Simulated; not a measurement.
## Run report: GaP, single-point calculation

System: GaP (F-43m, 2 atoms in the cell).
Method: DFT, LDA, plane waves, PAW, no spin polarisation.

The structure derives from an entry of the Crystallography Open Database.

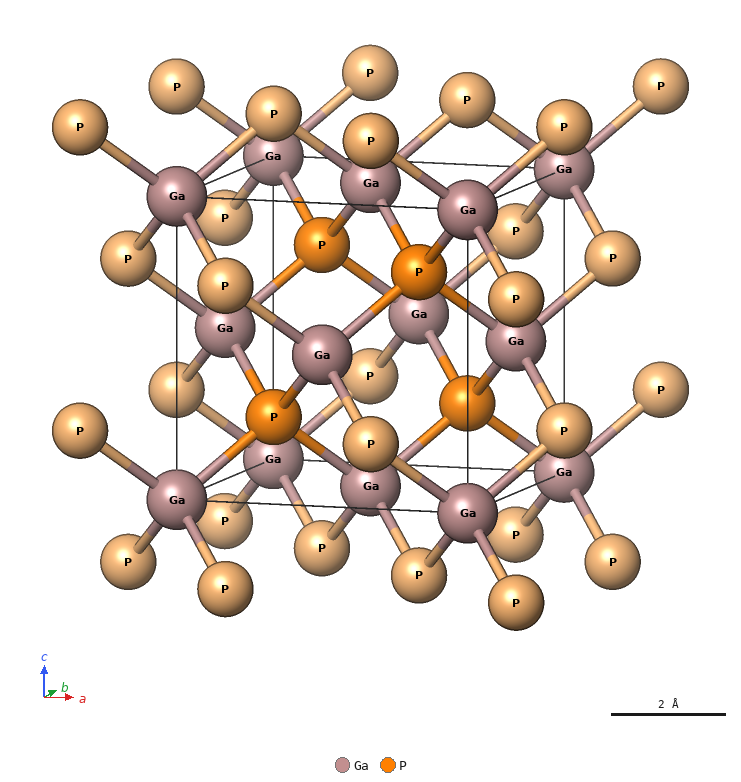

*The structure as given in the input (ball-and-stick view of the cell 4 times as large as that of the calculation, set on its symmetry axes, seen slightly off an axis; neighbours outside the cell are drawn fainter).*

## The input
```yaml
crystal:
  lattice:
    - [0.0, 2.7057497008, 2.7057497008]
    - [2.7057497008, 0.0, 2.7057497008]
    - [2.7057497008, 2.7057497008, 0.0]
  atoms:
    - { symbol: Ga, position: [0.0, 0.0, 0.0] }
    - { symbol: P, position: [0.75, 0.75, 0.75] }
kpoints:
  mp_grid: { grid: [10, 10, 10] }
hamiltonian:
  xc: lda
scf:
  occupations: { method: fixed }
  algorithm: density_mixing
output:
  forces: true
  eigenvalues: true
  stress: true
```

Machine: 1 thread of Intel Xeon @ 2.50GHz (Skylake/Cascade Lake), 189 GiB of memory available, shared host.

Run as:
```bash
dft run input.yaml --threads 1 --pin off --max-ram 3072MiB --backend cpu --events-out ev --progress --plain --runs-dir out
```

## Log
```
Engine: dft, x86_64-unknown-linux-gnu
Pseudopotentials: kind: paw
Pseudopotential: Ga, paw, valence charge 13, recommended cutoff 420 eV (normal), Ga.paw
Pseudopotential: P, paw, valence charge 5, recommended cutoff 420 eV (normal), P.paw
Functional definition: SPW92
  exchange = slater_x
  correlation = pw_c
Crystal: 2 atoms, lattice volume = 39.618 Å³
Basis set: ecut = 420 eV, 749 PW (Γ)
Bands: 13, of which v1, the nominal top of the filled ones, is band 9 counted from 1 (8 counted from 0)
Symmetry: 24 space group operations
Space group: F-43m (ITA 216), of the structure as read, at distance tolerance 3.4e-5 Å
k-points: 47 of 1000 (time reversal used)
Non-local potential: Ga, projectors of the file, l = 0: 2, l = 1: 2, l = 2: 3, l = 3: 1
Non-local potential: P, projectors of the file, l = 0: 2, l = 1: 2, l = 2: 2
PAW form: soft (Blöchl's): semilocal exchange-correlation on the pseudo side does not see the compensation charge
PAW frozen core: Ga, regenerated for the run's functional, and the local potential with it (the file was generated under x = pbe(κ = 0.804, μ = 0.2195149727645171), c = pbe(β = 0.06672455060314922))
PAW frozen core: P, regenerated for the run's functional, and the local potential with it (the file was generated under x = pbe(κ = 0.804, μ = 0.2195149727645171), c = pbe(β = 0.06672455060314922))
PAW one-centre angular grid: Ga, 590 points (default); XC on 64 Gauss nodes
PAW one-centre angular grid: P, 110 points (default); XC on 64 Gauss nodes
Initial density: superposition of atomic densities (neutral atoms: chi_scale 0, normalization atom), corrected by the library's trained network
Initial wavefunctions: pseudopotential atomic-orbital guess
Functional: x = slater, c = lda
SCF iter   1: F=—  HF=-4433.772797 eV  |F-HF|=—  |Δ(HF+E_count)|=         —  Δρ=6.44e-3  dr2=1.66e-2  ethr=1.77e-3  ⟨swp⟩=5.1  Hψ=3222  notcnv=0  defer=84
preconditioner: auto → none  [insulator: Δε(μ)=1.362 eV  Ē_g=15.594 eV  n_scr=14 (ndim 8)  ℏωp=25.0 eV  f_vac=0.010  ε∞_Penn≈3.6]
SCF iter   2: F=—  HF=-4433.767052 eV  |F-HF|=—  |Δ(HF+E_count)|=   5.74e-3  Δρ=3.10e-3  dr2=1.65e-3  ethr=9.20e-5  ⟨swp⟩=2.8  Hψ=1225  notcnv=0  defer=90
SCF iter   3: F=—  HF=-4433.766630 eV  |F-HF|=—  |Δ(HF+E_count)|=   4.22e-4  Δρ=9.85e-4  dr2=2.89e-4  ethr=9.17e-6  ⟨swp⟩=2.7  Hψ=1191  notcnv=0  defer=93
SCF iter   4: F=—  HF=-4433.766523 eV  |F-HF|=—  |Δ(HF+E_count)|=   1.07e-4  Δρ=3.75e-4  dr2=2.48e-5  ethr=1.61e-6  ⟨swp⟩=2.0  Hψ=1144  notcnv=0  defer=82
SCF iter   5: F=—  HF=-4433.766517 eV  |F-HF|=—  |Δ(HF+E_count)|=   6.21e-6  Δρ=1.95e-5  dr2=9.83e-8  ethr=1.38e-7  ⟨swp⟩=2.9  Hψ=1051  notcnv=0  defer=65
SCF iter   6: F=-4433.766517 eV  HF=-4433.766517 eV  |F-HF|=5.74e-9  |Δ(HF+E_count)|=   1.35e-8  Δρ=3.98e-6  dr2=7.69e-9  ethr=5.46e-10  ⟨swp⟩=6.9  Hψ=4041  notcnv=0
SCF 1 converged in 6 iterations: F = -4433.766517 eV  dr2 = 7.69e-9
  greatest PAW one-centre occupation: 0.994 electrons in one spin orbital (limit 2), on the Ga atom at site 0 (counted from 0), in its partial waves of l = 2
SCF converged after 6 iterations
Free energy (F): -4433.766517 eV
Harris-Foulkes:  -4433.766517 eV  (|F-HF|=5.74e-9)
Internal energy: -4433.766517 eV  (E = F + TS)
E sigma→0 (E₀):  -4433.766517 eV
Fermi energy:    7.114563 eV
--- Per-component energies (eV) ---
  E_band       = -60.468349
  E_kinetic    = 187.315224
  E_local      = -2191.432089  (includes V_loc(G=0)·N_el)
  E_nonlocal   = 462.020457
  E_hartree    = 1011.886021
  E_xc         = -130.465417
  E_vxc        = -120.099515  (∫ρ·V_xc dr)
  E_paw        = -2452.831273  (= ΣΔE_a)
  E_vpaw       = -422.046847  (= ΣTr[D̂ρ^β])
  E_aug_tail   = -0.000116  (compensation charges beyond the density's cutoff)
  E_ewald      = -1322.105157
  E_core_change = 1.845831  (= ΣΔE_core)
  E_smearing   = -0.000000  (= −TS)
  E_closure    = -0.000000  (closes the sum)
  Σ components = -4433.766517   (vs F -4433.766517, Δ=0.00e0)
--- Forces (eV/Å), atoms counted from 1 ---
  atom   1  Ga    -0.00000000     0.00000000     0.00000000
  atom   2  P      0.00000000    -0.00000000     0.00000000
  max |Σ_I F_I| component: 1.67e-16 eV/Å
--- Stress (GPa, compression-positive) ---
       -0.988345       0.000000       0.000000
        0.000000      -0.988345       0.000000
        0.000000       0.000000      -0.988345
  P = ⅓ Tr σ = -0.9883 GPa (-9.883 kbar)
--- Band table (eV; the first three rows and the last of 47) ---
  k-point 0: bands = ["-7.6055", "-7.6055", "-7.6055", "-7.5006", "-7.5006", "-5.5684", "7.1146", "7.1146", "7.1146", "8.9023", "10.8962", "10.8962", "10.8962"]
  k-point 1: bands = ["-7.6148", "-7.6022", "-7.6022", "-7.5007", "-7.5007", "-5.4346", "5.8900", "6.9515", "6.9515", "9.4695", "11.1419", "11.1419", "11.2355"]
  k-point 2: bands = ["-7.6376", "-7.5943", "-7.5943", "-7.5002", "-7.5002", "-5.0464", "4.0358", "6.6016", "6.6016", "9.3553", "11.6124", "11.6124", "12.5941"]
  k-point 46: bands = ["-7.7081", "-7.5621", "-7.5422", "-7.5195", "-7.4894", "-2.3752", "0.3539", "3.4702", "3.5990", "11.0814", "11.2992", "13.8505", "13.8569"]
```

## Results in brief

```csv
quantity,value
outcome,converged
space group (tolerance 0.01 Å),F-43m (216)
electrons treated,18
free energy,−4433.7665 eV
Fermi energy,7.115 eV
gap on the k-point mesh,1.42 eV
pressure,−0.99 GPa
largest force (length of the vector),under 0.001 eV/Å
wall time,7.9 s (CPU time 5.2 s; the host was busy)
peak memory,0.33 GiB
```

## Notes

Settings chosen away from the usual ones: scf.algorithm set to density_mixing; basis.ecutwfc removed.
